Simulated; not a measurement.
Single-point calculation, with input and output: WSi₂

The run: single-point calculation of WSi₂ (3 atoms in the cell). Method and program: DFT PBE, spin-orbit coupling, plane waves, PAW.

The structure derives from an entry of the Crystallography Open Database. It belongs to a series of runs on one base structure; here: bulk with spin-orbit coupling. Figures and captions count atoms from 1; the log counts them from 0 in places.

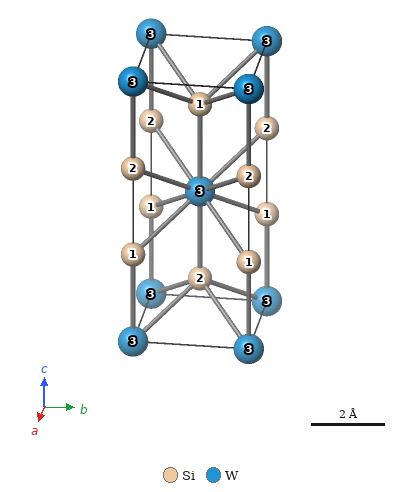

**Figure 1.** The structure (ball-and-stick view of the cell 2 times as large as that of the calculation, set on its symmetry axes, seen at an oblique angle; atoms are numbered from 1 in the order of the input).

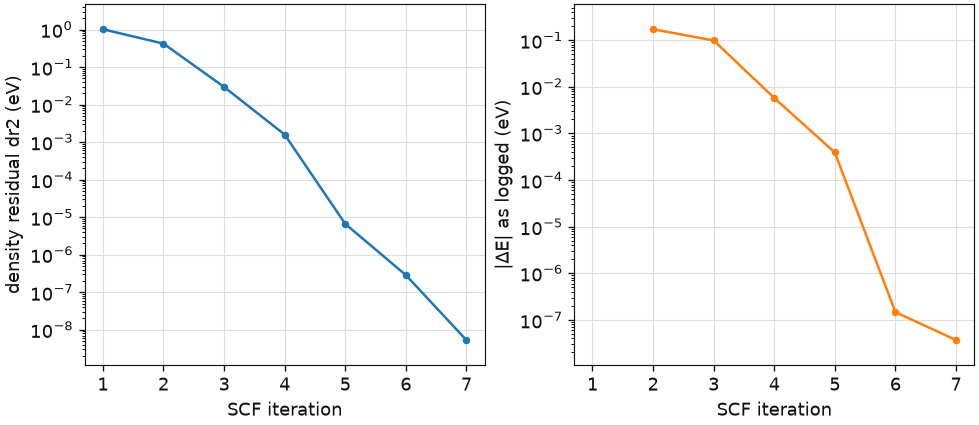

**Figure 2.** Convergence of the self-consistent field: density residual dr2 and size of the energy change against the SCF iteration. The residual falls at every step.

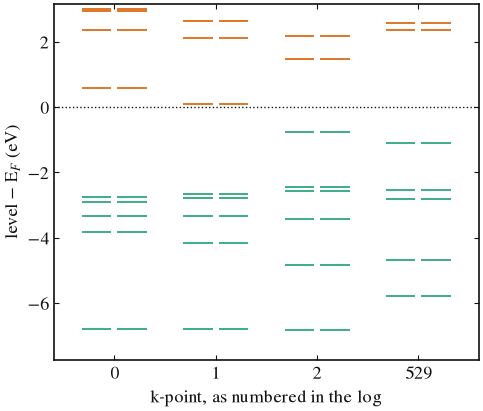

**Figure 3.** Kohn–Sham levels near the Fermi level (dotted) at the few k-points that the log prints; levels within 0.02 eV of each other stand side by side. The system is metallic on the full mesh.

The input and output of the run follow.

### The input
```yaml
crystal:
  lattice:
    - [3.2289953186, 0.0, 0.0]
    - [-1.6144976593, 4.2518641777, 0.0]
    - [0.0, 1.2260987572, 2.9871546002]
  atoms:
    - { symbol: Si, position: [0.6654255983, 0.3308511966, 0.3345744017] }
    - { symbol: Si, position: [0.3345744017, 0.6691488034, 0.6654255983] }
    - { symbol: W, position: [0.0, 0.0, 0.0] }
basis:
  ecutwfc: 420
kpoints:
  mp_grid: { grid: [11, 8, 12] }
hamiltonian:
  xc: pbe
scf:
  occupations: { method: gaussian, width: 0.1 }
output:
  forces: true
  stress: true
  eigenvalues: true
magnetization:
  noncollinear: true
  spin_orbit: true
```

Launched with:
```bash
dft run input.yaml --threads 2 --pin off --max-ram 5632MiB --backend cpu --events-out ev --progress --plain --runs-dir out
```

### What the program printed
```
Warning: crystal.symmetry: narrowed to the stabiliser of the k-point mesh — unitary ops 16 → 2, anti-unitary 16 → 2; excluded 28 operations that carry a point of the 11×8×12 mesh (shift [0, 0, 0]) off the mesh (the run samples exactly the mesh kpoints.mp_grid names, as under crystal.symmetry.detect: false, and its converged state has the mesh's symmetry, not the crystal's; ε∞, the Born charges and the force constants of a linear response (`dielectric:` by the response, `phonons.method: dfpt`) are averaged over those of the crystal's operations that the state keeps within a tolerance, where `mesh_tensors`, `unaveraged_element` or `gamma_mean_max_change_ev_ang2` stands beside them; a row that `dielectric.field_direction` solves alone is averaged likewise, with nothing beside; a Γ-centred mesh of equal divisions is mapped onto itself by every operation and keeps the whole group, as does a half-shifted one under kpoints.further_shifts: images)
Engine: dft, aarch64-unknown-linux-gnu
Pseudopotentials: kind: paw_fr
Pseudopotential: Si, paw_fr, valence charge 4, recommended cutoff 420 eV (normal), Si.paw#standard-fr
Pseudopotential: W, paw_fr, valence charge 14, recommended cutoff 420 eV (normal), W.paw#standard-fr
Functional definition: PBE
  parameter kappa = 0.804
  parameter beta = 0.06672455060314922
  exchange = pbe_x(kappa = kappa, mu = beta*pi^2/3)
  correlation = pbe_c(beta = beta)
non-collinear run that drives no moment, with spin-orbit: no starting moment large enough to seed its density (crystal.atoms[].spin), no starting occupations that ask for one, no magnetisation constraint and no magnetic field, so the semilocal B_xc is pinned to zero
Crystal: 3 atoms, lattice volume = 41.011 Å³
Basis set: ecut = 420 eV, 793 PW (Γ), exchange–correlation on 48×64×48 points (8 copies of the dense FFT grid, shifted against one another)
Bands: 30, of which v1, the nominal top of the filled ones, is band 22 counted from 1 (21 counted from 0)
Symmetry: 2 space group operations + 2 with time reversal
k-points: 530 of 1056
Projection manifold: j_resolved (fully-relativistic pseudo-atomic orbitals)
Non-local potential: Si, projectors of the file, l = 0: 2, l = 1: 4, l = 2: 4
Non-local potential: W, projectors of the file, l = 0: 3, l = 1: 4, l = 2: 4, l = 3: 2
PAW form: soft (Blöchl's): semilocal exchange-correlation on the pseudo side does not see the compensation charge
PAW one-centre angular grid: Si, 110 points (default); XC on 64 Gauss nodes
PAW one-centre angular grid: W, 590 points (default); XC on 64 Gauss nodes
Initial density: superposition of atomic densities (chi_scale 0.1, normalization cell, long waves kept (reshape's long-wave potential 0.00 eV rms))
Initial wavefunctions: pseudopotential atomic-orbital guess
Functional: x = pbe(κ = 0.804, μ = 0.2195149727645171), c = pbe(β = 0.06672455060314922)
SCF iter   1: F=—  HF=-11682.338102 eV  |F-HF|=—  |Δ(HF+E_count)|=         —  Δρ=4.90e-2  dr2=1.02e0  dr2_m=0.00e0 (ungated)  ethr=3.10e-3  |M|=0.00e0 ∫|m|=0.00e0 μB  |m|>n=0.0e0 m-floor=0.0e0 τ_xc=0.0e0  β_m=0.30  ⟨swp⟩=5.9  Hψ=41734  notcnv=0  defer=4
preconditioner: auto → Kerker (q_TF=auto, 2.459 Å⁻¹)  [metal: Δε(μ)=0.025 eV  Ē_g=8.197 eV  σ=0.100 eV  W_gap=0.14  n_scr=10 (ndim 8)  ℏωp=21.7 eV  f_vac=0.000  D(μ)=0.25/eV (n_scr^D=0)]
spin=Noncollinear: Kerker preconditioning applied to the charge; magnetization (m_x, m_y, m_z) channels mix plain (no charge-response kernel on spin).
SCF iter   2: F=—  HF=-11682.167424 eV  |F-HF|=—  |Δ(HF+E_count)|=   1.71e-1  Δρ=3.45e-2  dr2=4.22e-1  dr2_m=0.00e0 (ungated)  ethr=3.10e-3  |M|=0.00e0 ∫|m|=0.00e0 μB  |m|>n=0.0e0 m-floor=0.0e0 τ_xc=0.0e0  β_m=0.59  ⟨swp⟩=2.0  Hψ=11289  notcnv=0  defer=1198
SCF iter   3: F=—  HF=-11682.069011 eV  |F-HF|=—  |Δ(HF+E_count)|=   9.84e-2  Δρ=8.93e-3  dr2=2.96e-2  dr2_m=0.00e0 (ungated)  ethr=1.92e-3  |M|=0.00e0 ∫|m|=0.00e0 μB  |m|>n=0.0e0 m-floor=0.0e0 τ_xc=0.0e0  β_m=0.79  ⟨swp⟩=2.7  Hψ=12909  notcnv=0  defer=1392
SCF iter   4: F=—  HF=-11682.063257 eV  |F-HF|=—  |Δ(HF+E_count)|=   5.75e-3  Δρ=1.74e-3  dr2=1.59e-3  dr2_m=0.00e0 (ungated)  ethr=1.35e-4  |M|=0.00e0 ∫|m|=0.00e0 μB  |m|>n=0.0e0 m-floor=0.0e0 τ_xc=0.0e0  β_m=0.90  ⟨swp⟩=2.1  Hψ=11465  notcnv=0  defer=1480
SCF iter   5: F=—  HF=-11682.062867 eV  |F-HF|=—  |Δ(HF+E_count)|=   3.90e-4  Δρ=1.72e-4  dr2=6.64e-6  dr2_m=0.00e0 (ungated)  ethr=7.22e-6  |M|=0.00e0 ∫|m|=0.00e0 μB  |m|>n=0.0e0 m-floor=0.0e0 τ_xc=0.0e0  β_m=0.95  ⟨swp⟩=2.8  Hψ=12422  notcnv=0  defer=1484
SCF iter   6: F=—  HF=-11682.062867 eV  |F-HF|=—  |Δ(HF+E_count)|=   1.47e-7  Δρ=2.70e-5  dr2=2.87e-7  dr2_m=0.00e0 (ungated)  ethr=3.02e-8  |M|=0.00e0 ∫|m|=0.00e0 μB  |m|>n=0.0e0 m-floor=0.0e0 τ_xc=0.0e0  β_m=0.97  ⟨swp⟩=2.7  Hψ=12165  notcnv=0  defer=1484
SCF iter   7: F=-11682.062867 eV  HF=-11682.062867 eV  |F-HF|=9.77e-10  |Δ(HF+E_count)|=   3.69e-8  Δρ=3.60e-6  dr2=5.31e-9  dr2_m=0.00e0 (ungated)  ethr=4.55e-10  |M|=0.00e0 ∫|m|=0.00e0 μB  |m|>n=0.0e0 m-floor=0.0e0 τ_xc=0.0e0  ⟨swp⟩=9.9  Hψ=36710  notcnv=0
SCF 1 converged in 7 iterations: F = -11682.062867 eV  dr2 = 5.31e-9
  greatest PAW one-centre occupation: 0.999 electrons in one spin orbital (limit 2), on the W atom at site 2 (counted from 0), in its partial waves of l = 0
SCF converged after 7 iterations
Magnetization: |M| = 0.0000 μB,  M = (+0.0000, +0.0000, +0.0000) μB
Absolute magnetization: 0.0000 μB (∫|m|)
  site 0: m = (+0.0000, +0.0000, +0.0000) μB, |m| = 0.0000 μB  (R = 1.07 Å)
  site 1: m = (+0.0000, +0.0000, +0.0000) μB, |m| = 0.0000 μB  (R = 1.07 Å)
  site 2: m = (+0.0000, +0.0000, +0.0000) μB, |m| = 0.0000 μB  (R = 1.08 Å)
Free energy (F): -11682.062867 eV
Harris-Foulkes:  -11682.062867 eV  (|F-HF|=9.77e-10)
Internal energy: -11682.061146 eV  (E = F + TS)
E sigma→0 (E₀):  -11682.062006 eV
Entropy (-TS):   -0.001721 eV (-0.574 meV/atom)
Fermi energy:    16.521764 eV
--- Per-component energies (eV) ---
  E_band       = -88.557270
  E_kinetic    = 540.096317
  E_local      = -955.119058  (includes V_loc(G=0)·N_el)
  E_nonlocal   = 45.668970
  E_hartree    = 373.986447
  E_xc         = -381.259081
  E_vxc        = -338.008172  (∫ρ·V_xc dr)
  E_paw        = -9608.891093  (= ΣΔE_a)
  E_vpaw       = -129.167927  (= ΣTr[D̂ρ^β])
  E_aug_tail   = -0.000071  (compensation charges beyond the density's cutoff)
  E_ewald      = -1696.543576
  E_smearing   = -0.001721  (= −TS)
  E_closure    = 0.000000  (closes the sum)
  Σ components = -11682.062867   (vs F -11682.062867, Δ=0.00e0)
--- Forces (eV/Å), atoms counted from 1 ---
  atom   1  Si    -0.00106194     0.02331839    -0.00882541
  atom   2  Si     0.00106194    -0.02331839     0.00882541
  atom   3  W      0.00000000     0.00000000     0.00000000
  max |Σ_I F_I| component: 0.00e0 eV/Å
--- Stress (GPa, compression-positive) ---
       -0.090006      -0.003456      -0.009803
       -0.003456      -0.027490       0.008512
       -0.009803       0.008512      -0.018265
  P = ⅓ Tr σ = -0.0453 GPa (-0.453 kbar)
--- Band table (eV; the first three rows and the last of 530) ---
  k-point 0: bands = ["-57.1744", "-57.1744", "-28.6414", "-28.6414", "-18.9181", "-18.9181", "-18.8825", "-18.8825", "2.5263", "2.5263", "9.7212", "9.7212", "12.7004", "12.7004", "13.1955", "13.1955", "13.6066", "13.6066", "13.7698", "13.7698", "17.1128", "17.1128", "18.8712", "18.8712", "19.4638", "19.4638", "19.5160", "19.5160", "19.7280", "19.7280"]
  k-point 1: bands = ["-57.1739", "-57.1739", "-28.6434", "-28.6434", "-18.9212", "-18.9212", "-18.8898", "-18.8898", "2.6571", "2.6571", "9.7253", "9.7253", "12.3435", "12.3435", "13.1927", "13.1927", "13.7284", "13.7284", "13.8637", "13.8637", "16.6011", "16.6011", "18.6451", "18.6451", "19.1577", "19.1577", "19.8296", "19.8296", "20.1117", "20.1117"]
  k-point 2: bands = ["-57.1726", "-57.1726", "-28.6489", "-28.6489", "-18.9417", "-18.9417", "-18.8970", "-18.8970", "3.0430", "3.0430", "9.6838", "9.6838", "11.6707", "11.6707", "13.0776", "13.0776", "13.9423", "13.9423", "14.0602", "14.0602", "15.7661", "15.7661", "17.9876", "17.9876", "18.6912", "18.6912", "20.5762", "20.5762", "20.8730", "20.8730"]
  k-point 529: bands = ["-57.1669", "-57.1669", "-28.6726", "-28.6726", "-19.0603", "-19.0603", "-18.8936", "-18.8936", "5.8126", "5.8126", "7.5384", "7.5384", "10.7341", "10.7341", "11.8321", "11.8321", "13.6973", "13.6973", "13.9709", "13.9709", "15.4218", "15.4218", "18.8784", "18.8784", "19.1012", "19.1012", "20.1182", "20.1182", "20.5368", "20.5368"]
```

### Summary

- outcome: converged
- space group (tolerance 0.01 Å): I4/mmm (139)
- electrons treated: 22
- free energy: −11682.0629 eV
- Fermi energy: 16.522 eV
- gap on the k-point mesh: none (metallic)
- net moment of the cell: 0.00 μB
- integrated absolute moment: 0.00 μB
- pressure: −0.05 GPa
- largest force (length of the vector): 0.025 eV/Å
- hardware: 2 threads of Arm Neoverse V1, 24 GiB of memory available, shared host
- wall time: 48 s (CPU time 96 s)
- peak memory: 1.2 GiB

Warnings of the run: the k-point mesh lowers the symmetry that the run can use.
